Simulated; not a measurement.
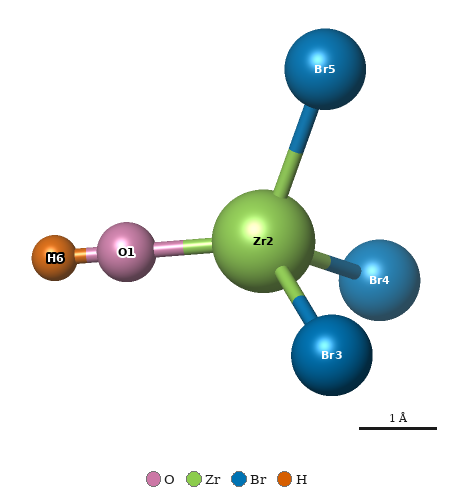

Fig. 1: The structure as given in the input (ball-and-stick view, seen at a tilt; atoms are numbered from 1 in the order of the input). Sticks mark near contacts. Bond lengths as drawn: Br–Zr 2.49 Å, H–O 0.96 Å and O–Zr 1.82 Å.

# Geometry relaxation, with input and output: ZrHBr3O

System: ZrHBr3O, SMILES [OH][Zr]([Br])([Br])[Br].
Method: RKS PBE0-D4/def2-TZVP.

The geometry: GFN2-xTB start. Figures and captions count atoms from 1; the log counts them from 0 in places.

## What the program printed
```
Functional definition: PBE0
  name "PBE0"
  cite "Adamo & Barone, J. Chem. Phys. 110, 6158 (1999) doi:10.1063/1.478522"
  cite "Perdew, Burke & Ernzerhof, Phys. Rev. Lett. 77, 3865 (1996) doi:10.1103/PhysRevLett.77.3865"
  parent pbe
  parameter a = 0.25
  parameter kappa = 0.804
  parameter beta = 0.06672455060314922
  exchange = (1 - a)*pbe_x(kappa = kappa, mu = beta*pi^2/3) + a*exact_x
  correlation = pbe_c(beta = beta)
1833 factors; their error is unknown
mean field evaluation 1: about -213458.2020 eV, gradient 5.9e1 eV
mean field evaluation 2: about -213429.1133 eV, gradient 1.4e2 eV
mean field evaluation 4: about -213463.6139 eV, gradient 1.0e1 eV
mean field evaluation 8: about -213463.8990 eV, gradient 1.1e-1 eV
mean field evaluation 16: about -213465.2288 eV, gradient 4.9e-4 eV
mean field -213465.22880991 eV, -7844.7024668354 hartree, gradient 1.8e-5 eV, S^2 0.000000; 0 other end points of the search recorded, 0 dependent functions left out
the calculation of the forces begins
reference -213465.22885061 eV, -7844.7024683311 hartree; 63, 63 occupied and 158, 158 virtual orbitals, 1833 factors
relax step   1: F+E_penalty+E_count = -213465.44498754 eV  Δ(F+E_penalty+E_count) = +0.000e0 eV  max|allowed force component| = 3.000e0 eV/Å  Δτ_max = 0.0000 Å  (29 SCF iters, accepted)
these checks for a lower state are left out or cut short: starts, cluster_reference, orbital_swaps, neighbouring_geometries, increment
1833 factors; their error is unknown
mean field -213465.40955550 eV, -7844.7091091132 hartree, gradient 1.5e-5 eV, S^2 0.000000; 0 other end points of the search recorded, 0 dependent functions left out
the calculation of the forces begins
reference -213465.40959631 eV, -7844.7091106129 hartree; 63, 63 occupied and 158, 158 virtual orbitals, 1833 factors
relax step   2: F+E_penalty+E_count = -213465.61693818 eV  Δ(F+E_penalty+E_count) = -1.720e-1 eV  max|allowed force component| = 3.126e-1 eV/Å  Δτ_max = 0.1949 Å  (36 SCF iters, accepted)
these checks for a lower state are left out or cut short: starts, cluster_reference, orbital_swaps, neighbouring_geometries, increment
1833 factors; their error is unknown
mean field evaluation 32: about -213465.4200 eV, gradient 2.5e-3 eV
mean field -213465.42001832 eV, -7844.7094936149 hartree, gradient 6.4e-6 eV, S^2 0.000000; 0 other end points of the search recorded, 0 dependent functions left out
the calculation of the forces begins
reference -213465.42005909 eV, -7844.7094951131 hartree; 63, 63 occupied and 158, 158 virtual orbitals, 1833 factors
relax step   3: F+E_penalty+E_count = -213465.63049625 eV  Δ(F+E_penalty+E_count) = -1.356e-2 eV  max|allowed force component| = 6.718e-2 eV/Å  Δτ_max = 0.0310 Å  (33 SCF iters, accepted)
these checks for a lower state are left out or cut short: starts, cluster_reference, orbital_swaps, neighbouring_geometries, increment
1833 factors; their error is unknown
mean field -213465.42069713 eV, -7844.7095185606 hartree, gradient 7.6e-6 eV, S^2 0.000000; 0 other end points of the search recorded, 0 dependent functions left out
the calculation of the forces begins
reference -213465.42073791 eV, -7844.7095200591 hartree; 63, 63 occupied and 158, 158 virtual orbitals, 1833 factors
relax step   4: F+E_penalty+E_count = -213465.63090392 eV  Δ(F+E_penalty+E_count) = -4.077e-4 eV  max|allowed force component| = 2.221e-2 eV/Å  Δτ_max = 0.0051 Å  (34 SCF iters, accepted)
these checks for a lower state are left out or cut short: starts, cluster_reference, orbital_swaps, neighbouring_geometries, increment
1833 factors; their error is unknown
mean field -213465.42068180 eV, -7844.7095179973 hartree, gradient 7.4e-6 eV, S^2 0.000000; 0 other end points of the search recorded, 0 dependent functions left out
the calculation of the forces begins
reference -213465.42072258 eV, -7844.7095194958 hartree; 63, 63 occupied and 158, 158 virtual orbitals, 1833 factors
relax step   5: F+E_penalty+E_count = -213465.63091144 eV  Δ(F+E_penalty+E_count) = -7.516e-6 eV  max|allowed force component| = 6.335e-3 eV/Å  Δτ_max = 0.0009 Å  (34 SCF iters, accepted)
these checks for a lower state are left out or cut short: starts, cluster_reference, orbital_swaps, neighbouring_geometries, increment
1833 factors; their error is unknown
mean field -213465.42068037 eV, -7844.7095179447 hartree, gradient 7.4e-6 eV, S^2 0.000000; 0 other end points of the search recorded, 0 dependent functions left out
the calculation of the forces begins
reference -213465.42072115 eV, -7844.7095194433 hartree; 63, 63 occupied and 158, 158 virtual orbitals, 1833 factors
relax step   6: F+E_penalty+E_count = -213465.63091459 eV  Δ(F+E_penalty+E_count) = -3.158e-6 eV  max|allowed force component| = 5.880e-4 eV/Å  Δτ_max = 0.0022 Å  (34 SCF iters, accepted)
1833 factors; their error is unknown
mean field evaluation 64: about -213414.1032 eV, gradient 1.6e2 eV
```

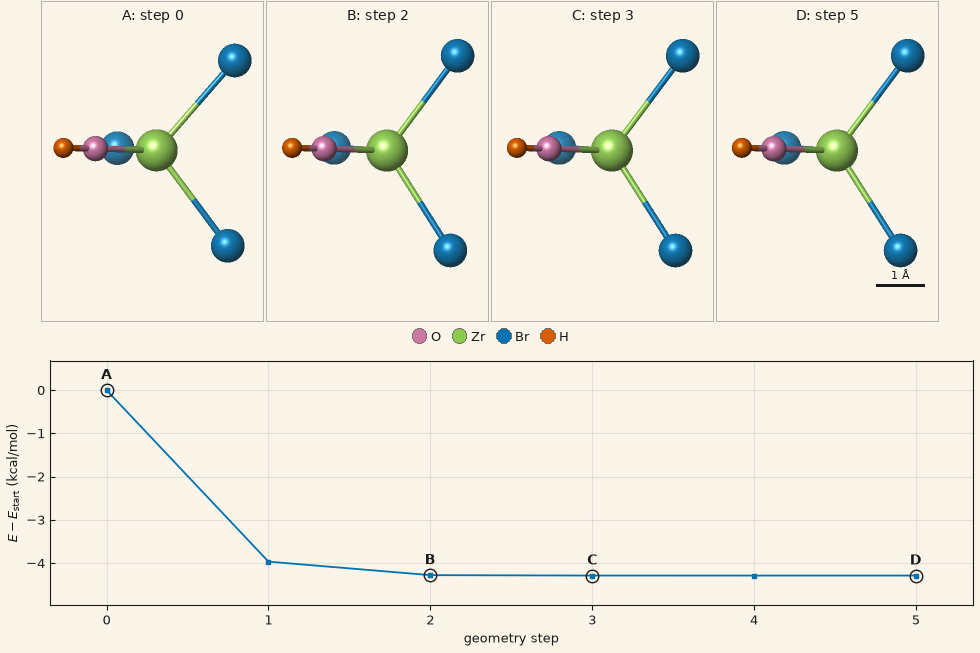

Fig. 2: Frames of the relaxation (ball-and-stick view, seen at a tilt) above the curves, on which the letters mark them (the first geometry is step 0 here and step 1 in the log).

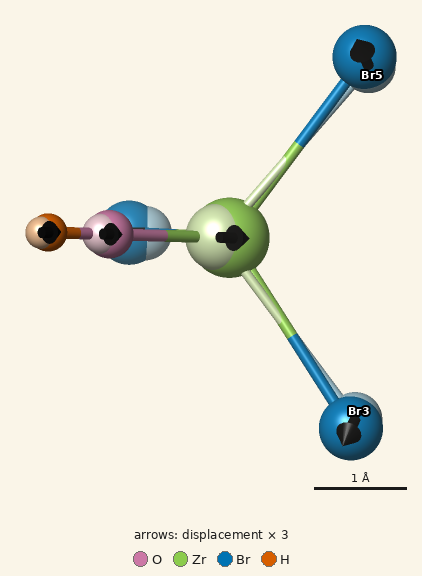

Fig. 3: Start (faint) and end (solid) with the displacements as black arrows, magnified 3 times (ball-and-stick view, seen at a tilt). The two geometries are laid on each other by the best rigid fit. Over 5 geometry steps the energy falls by 4.29 kcal/mol. Largest force component: 3 eV/Å at the start, 0.00059 eV/Å at the end. The largest moves after the best rigid fit, 0.17 Å, are those of Br3, Br4 and Br5. By element the largest moves are Br 0.17 Å, Zr 0.16 Å, H 0.11 Å, O 0.10 Å. Among the contacts that change: O1–Zr2 1.820 → 1.874 Å. Among the angles that change: Br3–Zr2–Br4 102.2° → 109.9°, O1–Zr2–Br3 115.8° → 109.0°. (Atoms are counted from 1 in the order of the input.)

```
mean field -213465.42068037 eV, -7844.7095179447 hartree, gradient 7.4e-6 eV, S^2 0.000000; 1 other end points of the search recorded, 0 dependent functions left out
the calculation of the forces begins
reference -213465.42072115 eV, -7844.7095194433 hartree; 63, 63 occupied and 158, 158 virtual orbitals, 1833 factors
Total energy: -213465.63095537 eV, -7844.7172454084 hartree
Atom 0 at    -0.020183     0.199506     1.482634 Å, force     0.000104     0.000022     0.000512 eV/Å
Atom 1 at     0.004809    -0.050227    -0.374410 Å, force     0.000114    -0.000043     0.000089 eV/Å
Atom 2 at     1.872706    -1.587513    -0.961542 Å, force    -0.000020     0.000002    -0.000099 eV/Å
Atom 3 at    -2.164316    -1.040235    -1.089843 Å, force    -0.000020    -0.000003     0.000053 eV/Å
Atom 4 at     0.338848     2.152300    -1.485424 Å, force     0.000000     0.000006     0.000034 eV/Å
Atom 5 at    -0.031856     0.326169     2.428575 Å, force    -0.000178     0.000016    -0.000588 eV/Å
Dipole moment:    -0.007636     0.079541     0.592752 e Å
```

## Trajectory as extended XYZ (Å, eV, eV/Å), 6 frames, from step=1 to step=6
```
6
Properties=species:S:1:pos:R:3:forces:R:3 step=1 energy=-213465.44499
O    -0.0222    0.2133    1.5852   -0.0293   0.3110   2.3166
Zr    0.0013   -0.0276   -0.2187    0.0378  -0.4069  -3.0005
Br    1.7834   -1.5338   -1.0888    0.1260  -0.0661   0.2550
Br   -2.0570   -1.0130   -1.2175   -0.1527  -0.0277   0.2512
Br    0.3235    2.0240   -1.5939    0.0204   0.1944   0.2224
H    -0.0290    0.3371    2.5337   -0.0022  -0.0046  -0.0449
6
Properties=species:S:1:pos:R:3:forces:R:3 step=2 energy=-213465.61694
O    -0.0215    0.1995    1.4776    0.0038  -0.0214  -0.1505
Zr    0.0045   -0.0515   -0.3841   -0.0051   0.0082  -0.0111
Br    1.8968   -1.6051   -0.9514   -0.2535   0.2056   0.0578
Br   -2.1934   -1.0514   -1.0837    0.3013   0.1341   0.0777
Br    0.3432    2.1839   -1.4842   -0.0466  -0.3126   0.1344
H    -0.0295    0.3246    2.4259    0.0001  -0.0139  -0.1082
6
Properties=species:S:1:pos:R:3:forces:R:3 step=3 energy=-213465.63050
O    -0.0215    0.1994    1.4763    0.0005   0.0084   0.0672
Zr    0.0043   -0.0506   -0.3798   -0.0013   0.0069   0.0477
Br    1.8726   -1.5866   -0.9547    0.0365  -0.0311  -0.0202
Br   -2.1648   -1.0399   -1.0849   -0.0416  -0.0201  -0.0225
Br    0.3390    2.1534   -1.4803    0.0064   0.0410  -0.0299
H    -0.0296    0.3243    2.4233   -0.0005  -0.0051  -0.0422
6
Properties=species:S:1:pos:R:3:forces:R:3 step=4 energy=-213465.63090
O    -0.0215    0.2001    1.4814    0.0010   0.0023   0.0222
Zr    0.0043   -0.0500   -0.3751   -0.0004  -0.0012  -0.0124
Br    1.8731   -1.5876   -0.9595   -0.0022   0.0016  -0.0005
Br   -2.1652   -1.0406   -1.0896    0.0028   0.0012  -0.0002
Br    0.3391    2.1532   -1.4850   -0.0005  -0.0031   0.0003
H    -0.0298    0.3250    2.4278   -0.0008  -0.0008  -0.0095
6
Properties=species:S:1:pos:R:3:forces:R:3 step=5 energy=-213465.63091
O    -0.0215    0.2001    1.4822    0.0012   0.0002   0.0063
Zr    0.0043   -0.0500   -0.3745   -0.0004  -0.0005  -0.0055
Br    1.8727   -1.5873   -0.9603   -0.0006   0.0005   0.0000
Br   -2.1646   -1.0405   -1.0903    0.0008   0.0003   0.0001
Br    0.3389    2.1525   -1.4856   -0.0001  -0.0008   0.0002
H    -0.0299    0.3251    2.4284   -0.0008   0.0003  -0.0010
6
Properties=species:S:1:pos:R:3:forces:R:3 step=6 energy=-213465.63091
O    -0.0202    0.1995    1.4826    0.0001   0.0000   0.0005
Zr    0.0048   -0.0502   -0.3744    0.0001   0.0000   0.0001
Br    1.8727   -1.5875   -0.9615    0.0000   0.0000  -0.0001
Br   -2.1643   -1.0402   -1.0898    0.0000   0.0000   0.0001
Br    0.3388    2.1523   -1.4854    0.0000   0.0000   0.0000
H    -0.0319    0.3262    2.4286   -0.0002   0.0000  -0.0006
```

This output came from the following input.

## Input file
```yaml
crystal:
  periodic: [false, false, false]
  atoms:
    - {symbol: O, position_ang: [-0.022170, 0.213260, 1.585220]}
    - {symbol: Zr, position_ang: [0.001270, -0.027560, -0.218740]}
    - {symbol: Br, position_ang: [1.783400, -1.533780, -1.088820]}
    - {symbol: Br, position_ang: [-2.056970, -1.013020, -1.217470]}
    - {symbol: Br, position_ang: [0.323500, 2.023970, -1.593910]}
    - {symbol: H, position_ang: [-0.029020, 0.337130, 2.533710]}
basis:
  gaussian: {orbitals: def2-TZVP}
hamiltonian: {xc: pbe0, dispersion: d4}
relax: {f_tol: 0.005, max_steps: 150}
```

Launch command:
```bash
dft run in.yaml --threads 4 --pin off --events-out ev --progress --plain --max-ram 11315MiB
```

## Key numbers

- outcome: converged
- total energy: −213465.6310 eV
- mean-field energy: −213465.4207 eV
- dispersion energy: −0.2102 eV
- SCF solution under orbital rotations: stable
- largest force (length of the vector) at the end: 0.001 eV/Å
- dipole moment: 2.87 D
- hardware: 4 threads of Arm Neoverse V2, 23 GiB of memory available, shared host
- wall time: 61 s (CPU time 3.9 min)
- peak memory: 0.95 GiB
